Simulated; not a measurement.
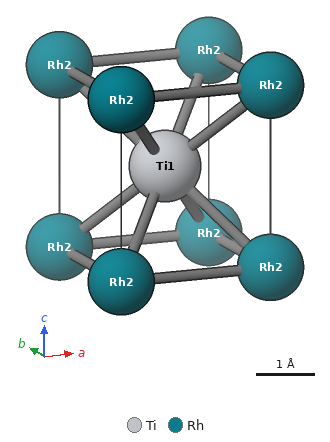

Figure 1. The structure (ball-and-stick view of the cell of the calculation, seen slightly off an axis; atoms are numbered from 1 in the order of the input). Near neighbours in the crystal (not all of them lie inside the picture): Ti has 8 Rh at 2.57 Å and 4 Ti at 2.81 Å; Rh has 4 Rh at 2.81 Å and 8 Ti at 2.57 Å.

## Run report: TiRh, elastic-constant calculation (part 1 of 2)

The run: elastic-constant calculation of TiRh (2 atoms in the cell). Method and program: DFT, PBEsol, plane waves, PAW, no spin polarisation.

The structure derives from an entry of the Crystallography Open Database. Figures and captions count atoms from 1; the log counts them from 0 in places.

### Log
```
Engine: dft, x86_64-unknown-linux-gnu
Pseudopotentials: kind: paw
Pseudopotential: Ti, paw, valence charge 12, recommended cutoff 740 eV (normal), Ti.paw
Pseudopotential: Rh, paw, valence charge 17, recommended cutoff 540 eV (normal), Rh.paw
Functional definition: PBEsol
  exchange = pbesol_x
  correlation = pbesol_c
Crystal: 2 atoms, lattice volume = 25.817 Å³
Basis set: ecut = 740 eV, 1191 PW (Γ), exchange–correlation on 54×54×60 points (8 copies of the dense FFT grid, shifted against one another)
Bands: 19, of which v1, the nominal top of the filled ones, is band 15 counted from 1 (14 counted from 0)
Symmetry: 16 space group operations
Space group: P4/mmm (ITA 123), of the structure as read, at distance tolerance 3.0e-5 Å
k-points: 360 of 3584
Non-local potential: Ti, projectors of the file, l = 0: 2, l = 1: 2, l = 2: 2, l = 3: 1
Non-local potential: Rh, projectors of the file, l = 0: 2, l = 1: 3, l = 2: 2, l = 3: 1
PAW form: soft (Blöchl's): semilocal exchange-correlation on the pseudo side does not see the compensation charge
PAW frozen core: Ti, regenerated for the run's functional, and the local potential with it (the file was generated under x = pbe(κ = 0.804, μ = 0.2195149727645171), c = pbe(β = 0.06672455060314922))
PAW frozen core: Rh, regenerated for the run's functional, and the local potential with it (the file was generated under x = pbe(κ = 0.804, μ = 0.2195149727645171), c = pbe(β = 0.06672455060314922))
PAW one-centre angular grid: Ti, 590 points (default); XC on 64 Gauss nodes
PAW one-centre angular grid: Rh, 590 points (default); XC on 64 Gauss nodes
Initial density: superposition of atomic densities (chi_scale 0.1, normalization cell, long waves kept (reshape's long-wave potential 0.00 eV rms))
Initial wavefunctions: pseudopotential atomic-orbital guess
Functional: x = pbesol(κ = 0.804, μ = 0.12345679012345678), c = pbesol(β = 0.046)
SCF iter   1: F=—  HF=-8817.125234 eV  |F-HF|=—  |Δ(HF+E_count)|=         —  Δρ=1.91e-1  dr2=1.05e1  ethr=3.10e-3  ⟨swp⟩=5.6  Hψ=30976  notcnv=0
preconditioner: auto → none  [metal: no gap  n_scr=6 (ndim 8)  ℏωp=26.3 eV  f_vac=0.000  sad-step TF]
SCF iter   2: F=—  HF=-8815.370606 eV  |F-HF|=—  |Δ(HF+E_count)|=    1.75e0  Δρ=8.00e-2  dr2=2.17e0  ethr=3.10e-3  ⟨swp⟩=2.6  Hψ=16903  notcnv=0  defer=89
SCF iter   3: F=—  HF=-8815.262653 eV  |F-HF|=—  |Δ(HF+E_count)|=   1.08e-1  Δρ=8.45e-2  dr2=2.59e0  ethr=3.10e-3  ⟨swp⟩=3.1  Hψ=15475  notcnv=0  defer=92
SCF iter   4: F=—  HF=-8815.006998 eV  |F-HF|=—  |Δ(HF+E_count)|=   2.56e-1  Δρ=2.69e-2  dr2=2.03e-1  ethr=3.10e-3  ⟨swp⟩=2.5  Hψ=11213  notcnv=0  defer=100
SCF iter   5: F=—  HF=-8815.002691 eV  |F-HF|=—  |Δ(HF+E_count)|=   4.31e-3  Δρ=8.10e-3  dr2=2.07e-2  ethr=7.01e-4  ⟨swp⟩=2.1  Hψ=10253  notcnv=0  defer=88
SCF iter   6: F=—  HF=-8815.000854 eV  |F-HF|=—  |Δ(HF+E_count)|=   1.84e-3  Δρ=2.57e-3  dr2=2.18e-3  ethr=7.15e-5  ⟨swp⟩=2.0  Hψ=8720  notcnv=0  defer=88
SCF iter   7: F=—  HF=-8815.000612 eV  |F-HF|=—  |Δ(HF+E_count)|=   2.43e-4  Δρ=2.47e-4  dr2=1.06e-5  ethr=7.52e-6  ⟨swp⟩=2.1  Hψ=8869  notcnv=0  defer=87
SCF iter   8: F=—  HF=-8815.000614 eV  |F-HF|=—  |Δ(HF+E_count)|=   2.44e-6  Δρ=3.71e-5  dr2=2.14e-7  ethr=3.65e-8  ⟨swp⟩=2.8  Hψ=11324  notcnv=0  defer=88
SCF iter   9: F=—  HF=-8815.000613 eV  |F-HF|=—  |Δ(HF+E_count)|=   1.46e-6  Δρ=9.88e-6  dr2=1.66e-8  ethr=7.38e-10  ⟨swp⟩=2.1  Hψ=13030  notcnv=0  defer=87
SCF iter  10: F=—  HF=-8815.000613 eV  |F-HF|=—  |Δ(HF+E_count)|=   2.20e-9  Δρ=2.65e-6  dr2=6.74e-10  ethr=5.73e-11  ⟨swp⟩=2.2  Hψ=9046  notcnv=0  defer=88
SCF iter  11: F=—  HF=-8815.000613 eV  |F-HF|=—  |Δ(HF+E_count)|=  2.07e-10  Δρ=4.35e-7  dr2=3.33e-11  ethr=2.33e-12  ⟨swp⟩=2.3  Hψ=11194  notcnv=0  defer=87
SCF iter  12: F=—  HF=-8815.000613 eV  |F-HF|=—  |Δ(HF+E_count)|=  1.82e-12  Δρ=1.88e-7  dr2=1.00e-11  ethr=1.15e-13 (applied; sched 1.00e-12)  ⟨swp⟩=2.2  Hψ=10557  notcnv=0  defer=87
SCF iter  13: F=—  HF=-8815.000613 eV  |F-HF|=—  |Δ(HF+E_count)|=  1.82e-12  Δρ=4.02e-8  dr2=6.06e-13  ethr=3.46e-14 (applied; sched 1.00e-12)  ⟨swp⟩=2.2  Hψ=10532  notcnv=0  defer=87
SCF iter  14: F=-8815.000613 eV  HF=-8815.000613 eV  |F-HF|=0.00e0  |Δ(HF+E_count)|=  1.82e-12  Δρ=7.16e-9  dr2=1.64e-14  ethr=1.00e-12  ⟨swp⟩=4.1  Hψ=21381  notcnv=0
SCF 1 converged in 14 iterations: F = -8815.000613 eV  dr2 = 1.64e-14
  greatest PAW one-centre occupation: 0.990 electrons in one spin orbital (limit 2), on the Rh atom at site 1 (counted from 0), in its partial waves of l = 0
Crystal: 2 atoms, lattice volume = 25.688 Å³
Symmetry: 8 space group operations
k-points: 648 of 3584
Initial density: handed on by an earlier stage of this run
Initial wavefunctions: those handed on with the density
iter 1 solved again at ethr=3.29e-6 eV; its pass at ethr=3.10e-3 eV (dr2=9.55e-4 eV) is discarded
SCF iter   1: F=—  HF=-8814.975472 eV  |F-HF|=—  |Δ(HF+E_count)|=         —  Δρ=1.73e-3  dr2=9.27e-4  ethr=3.29e-6  ⟨swp⟩=2.0  Hψ=69318  notcnv=0  defer=133
preconditioner: auto → none  [metal: no gap  n_scr=6 (ndim 8)  ℏωp=26.4 eV  f_vac=0.000]
SCF iter   2: F=—  HF=-8814.976290 eV  |F-HF|=—  |Δ(HF+E_count)|=   8.19e-4  Δρ=4.57e-3  dr2=8.29e-3  ethr=3.20e-6  ⟨swp⟩=3.3  Hψ=25153  notcnv=0  defer=133  recentre
SCF iter   3: F=—  HF=-8814.975366 eV  |F-HF|=—  |Δ(HF+E_count)|=   9.24e-4  Δρ=6.73e-4  dr2=6.81e-5  ethr=3.20e-6  ⟨swp⟩=3.0  Hψ=21505  notcnv=0  defer=133
SCF iter   4: F=—  HF=-8814.975359 eV  |F-HF|=—  |Δ(HF+E_count)|=   6.85e-6  Δρ=1.13e-4  dr2=7.67e-7  ethr=2.35e-7  ⟨swp⟩=2.0  Hψ=15053  notcnv=0  defer=133
SCF iter   5: F=—  HF=-8814.975359 eV  |F-HF|=—  |Δ(HF+E_count)|=   4.58e-7  Δρ=1.54e-5  dr2=5.34e-8  ethr=2.64e-9  ⟨swp⟩=2.3  Hψ=19826  notcnv=0  defer=133
SCF iter   6: F=—  HF=-8814.975359 eV  |F-HF|=—  |Δ(HF+E_count)|=   1.06e-8  Δρ=4.72e-6  dr2=1.49e-9  ethr=1.84e-10  ⟨swp⟩=2.7  Hψ=22085  notcnv=0  defer=133
SCF iter   7: F=—  HF=-8814.975359 eV  |F-HF|=—  |Δ(HF+E_count)|=  1.09e-10  Δρ=1.42e-6  dr2=9.62e-11  ethr=5.12e-12  ⟨swp⟩=2.8  Hψ=22491  notcnv=0  defer=137
SCF iter   8: F=—  HF=-8814.975359 eV  |F-HF|=—  |Δ(HF+E_count)|=  7.28e-12  Δρ=2.58e-7  dr2=3.28e-12  ethr=3.32e-13 (applied; sched 1.00e-12)  ⟨swp⟩=2.1  Hψ=24411  notcnv=0  defer=133
SCF iter   9: F=—  HF=-8814.975359 eV  |F-HF|=—  |Δ(HF+E_count)|=  3.64e-12  Δρ=4.13e-8  dr2=1.08e-13  ethr=1.13e-14 (applied; sched 1.00e-12)  ⟨swp⟩=2.5  Hψ=16786  notcnv=0  defer=136
SCF iter  10: F=-8814.975359 eV  HF=-8814.975359 eV  |F-HF|=0.00e0  |Δ(HF+E_count)|=    0.00e0  Δρ=5.06e-9  dr2=2.90e-15  ethr=1.00e-12  ⟨swp⟩=4.0  Hψ=37919  notcnv=0
SCF 2 converged in 10 iterations: F = -8814.975359 eV  dr2 = 2.90e-15
Crystal: 2 atoms, lattice volume = 25.946 Å³
Basis set: ecut = 740 eV, 1195 PW (Γ), exchange–correlation on 54×54×60 points (8 copies of the dense FFT grid, shifted against one another)
iter 1 solved again at ethr=2.77e-9 eV; its pass at ethr=3.10e-3 eV (dr2=8.03e-7 eV) is discarded
SCF iter   1: F=—  HF=-8815.024086 eV  |F-HF|=—  |Δ(HF+E_count)|=         —  Δρ=7.96e-5  dr2=7.88e-7  ethr=2.77e-9  ⟨swp⟩=3.9  Hψ=69064  notcnv=0  defer=133
preconditioner: auto → none  [metal: no gap  n_scr=6 (ndim 8)  ℏωp=26.3 eV  f_vac=0.000]
SCF iter   2: F=—  HF=-8815.024086 eV  |F-HF|=—  |Δ(HF+E_count)|=   1.21e-7  Δρ=7.38e-5  dr2=1.83e-6  ethr=2.72e-9  ⟨swp⟩=2.7  Hψ=21591  notcnv=0  defer=133
SCF iter   3: F=—  HF=-8815.024086 eV  |F-HF|=—  |Δ(HF+E_count)|=   2.86e-8  Δρ=7.51e-5  dr2=2.18e-6  ethr=2.72e-9  ⟨swp⟩=3.2  Hψ=22510  notcnv=0  defer=133
SCF iter   4: F=—  HF=-8815.024086 eV  |F-HF|=—  |Δ(HF+E_count)|=   2.28e-7  Δρ=2.24e-5  dr2=1.53e-7  ethr=2.72e-9  ⟨swp⟩=2.1  Hψ=16474  notcnv=0  defer=133
SCF iter   5: F=—  HF=-8815.024086 eV  |F-HF|=—  |Δ(HF+E_count)|=   1.88e-8  Δρ=4.43e-6  dr2=3.24e-9  ethr=5.29e-10  ⟨swp⟩=2.0  Hψ=15163  notcnv=0  defer=133
SCF iter   6: F=—  HF=-8815.024086 eV  |F-HF|=—  |Δ(HF+E_count)|=  2.35e-10  Δρ=4.54e-7  dr2=9.12e-12  ethr=1.12e-11  ⟨swp⟩=2.1  Hψ=17832  notcnv=0  defer=135
SCF iter   7: F=—  HF=-8815.024086 eV  |F-HF|=—  |Δ(HF+E_count)|=  1.82e-12  Δρ=8.62e-8  dr2=1.08e-12  ethr=3.14e-14 (applied; sched 1.00e-12)  ⟨swp⟩=2.9  Hψ=23838  notcnv=0  defer=138
SCF iter   8: F=-8815.024086 eV  HF=-8815.024086 eV  |F-HF|=1.82e-12  |Δ(HF+E_count)|=    0.00e0  Δρ=1.60e-8  dr2=4.44e-14  ethr=1.00e-12  ⟨swp⟩=3.6  Hψ=47895  notcnv=0
SCF 3 converged in 8 iterations: F = -8815.024086 eV  dr2 = 4.44e-14
iter 1 solved again at ethr=1.68e-6 eV; its pass at ethr=3.10e-3 eV (dr2=4.86e-4 eV) is discarded
SCF iter   1: F=—  HF=-8814.975574 eV  |F-HF|=—  |Δ(HF+E_count)|=         —  Δρ=1.14e-3  dr2=4.20e-4  ethr=1.68e-6  ⟨swp⟩=2.4  Hψ=38595  notcnv=0  defer=77
SCF iter   2: F=—  HF=-8814.975934 eV  |F-HF|=—  |Δ(HF+E_count)|=   3.60e-4  Δρ=3.08e-3  dr2=3.72e-3  ethr=1.45e-6  ⟨swp⟩=3.1  Hψ=13565  notcnv=0  defer=77  recentre
SCF iter   3: F=—  HF=-8814.975527 eV  |F-HF|=—  |Δ(HF+E_count)|=   4.08e-4  Δρ=4.57e-4  dr2=4.20e-5  ethr=1.45e-6  ⟨swp⟩=3.0  Hψ=12155  notcnv=0  defer=77
SCF iter   4: F=—  HF=-8814.975522 eV  |F-HF|=—  |Δ(HF+E_count)|=   4.25e-6  Δρ=5.90e-5  dr2=2.57e-7  ethr=1.45e-7  ⟨swp⟩=2.1  Hψ=8996  notcnv=0  defer=77
SCF iter   5: F=—  HF=-8814.975520 eV  |F-HF|=—  |Δ(HF+E_count)|=   2.06e-6  Δρ=1.16e-5  dr2=3.40e-8  ethr=8.87e-10  ⟨swp⟩=2.2  Hψ=12305  notcnv=0  defer=77
SCF iter   6: F=—  HF=-8814.975520 eV  |F-HF|=—  |Δ(HF+E_count)|=   4.04e-9  Δρ=3.57e-6  dr2=1.34e-9  ethr=1.17e-10  ⟨swp⟩=2.7  Hψ=11882  notcnv=0  defer=77
SCF iter   7: F=—  HF=-8814.975520 eV  |F-HF|=—  |Δ(HF+E_count)|=  1.55e-10  Δρ=1.24e-6  dr2=7.17e-11  ethr=4.62e-12  ⟨swp⟩=2.2  Hψ=11709  notcnv=0  defer=77
SCF iter   8: F=—  HF=-8814.975520 eV  |F-HF|=—  |Δ(HF+E_count)|=  7.28e-12  Δρ=1.91e-7  dr2=2.29e-12  ethr=2.47e-13 (applied; sched 1.00e-12)  ⟨swp⟩=2.0  Hψ=13540  notcnv=0  defer=77
SCF iter   9: F=-8814.975520 eV  HF=-8814.975520 eV  |F-HF|=1.82e-12  |Δ(HF+E_count)|=    0.00e0  Δρ=2.51e-8  dr2=3.53e-14  ethr=1.00e-12  ⟨swp⟩=3.1  Hψ=28887  notcnv=0
SCF 4 converged in 9 iterations: F = -8814.975520 eV  dr2 = 3.53e-14
iter 1 solved again at ethr=7.18e-10 eV; its pass at ethr=3.10e-3 eV (dr2=2.08e-7 eV) is discarded
SCF iter   1: F=—  HF=-8815.024037 eV  |F-HF|=—  |Δ(HF+E_count)|=         —  Δρ=4.73e-5  dr2=2.27e-7  ethr=7.18e-10  ⟨swp⟩=4.0  Hψ=39707  notcnv=0  defer=78
SCF iter   2: F=—  HF=-8815.024037 eV  |F-HF|=—  |Δ(HF+E_count)|=   1.70e-7  Δρ=1.78e-5  dr2=3.23e-8  ethr=7.18e-10  ⟨swp⟩=2.0  Hψ=12470  notcnv=0  defer=78
SCF iter   3: F=—  HF=-8815.024037 eV  |F-HF|=—  |Δ(HF+E_count)|=   2.27e-8  Δρ=2.36e-5  dr2=1.96e-7  ethr=1.11e-10  ⟨swp⟩=2.6  Hψ=13120  notcnv=0  defer=78  recentre
SCF iter   4: F=—  HF=-8815.024037 eV  |F-HF|=—  |Δ(HF+E_count)|=   2.08e-8  Δρ=7.90e-6  dr2=6.87e-9  ethr=1.11e-10  ⟨swp⟩=2.6  Hψ=11072  notcnv=0  defer=78
SCF iter   5: F=—  HF=-8815.024037 eV  |F-HF|=—  |Δ(HF+E_count)|=   1.06e-9  Δρ=2.20e-6  dr2=1.43e-10  ethr=2.37e-11  ⟨swp⟩=2.1  Hψ=8742  notcnv=0  defer=78
SCF iter   6: F=—  HF=-8815.024037 eV  |F-HF|=—  |Δ(HF+E_count)|=  1.84e-10  Δρ=3.30e-7  dr2=3.06e-12  ethr=4.92e-13 (applied; sched 1.00e-12)  ⟨swp⟩=2.2  Hψ=11019  notcnv=0  defer=79
SCF iter   7: F=—  HF=-8815.024037 eV  |F-HF|=—  |Δ(HF+E_count)|=  1.82e-12  Δρ=3.45e-8  dr2=1.69e-13  ethr=1.05e-14 (applied; sched 1.00e-12)  ⟨swp⟩=2.1  Hψ=13334  notcnv=0  defer=79
SCF iter   8: F=-8815.024037 eV  HF=-8815.024037 eV  |F-HF|=3.64e-12  |Δ(HF+E_count)|=    0.00e0  Δρ=6.98e-9  dr2=2.08e-15  ethr=1.00e-12  ⟨swp⟩=4.0  Hψ=22372  notcnv=0
SCF 5 converged in 8 iterations: F = -8815.024037 eV  dr2 = 2.08e-15
Crystal: 2 atoms, lattice volume = 25.816 Å³
Basis set: ecut = 740 eV, 1193 PW (Γ), exchange–correlation on 54×54×60 points (8 copies of the dense FFT grid, shifted against one another)
Symmetry: 4 space group operations
k-points: 1026 of 3584
iter 1 solved again at ethr=2.82e-7 eV; its pass at ethr=3.10e-3 eV (dr2=8.19e-5 eV) is discarded
```

Run time: the run behind this (2 atoms in its input) took 2.8 min on one thread of Intel Xeon 6975P-C (Granite Rapids), with a peak memory of 1.3 GiB. The command was `dft run input.yaml --threads 1 --pin off --max-ram 2560MiB --backend cpu --events-out ev --progress --plain --runs-dir out`. The host was shared with other jobs. The program was a development build.
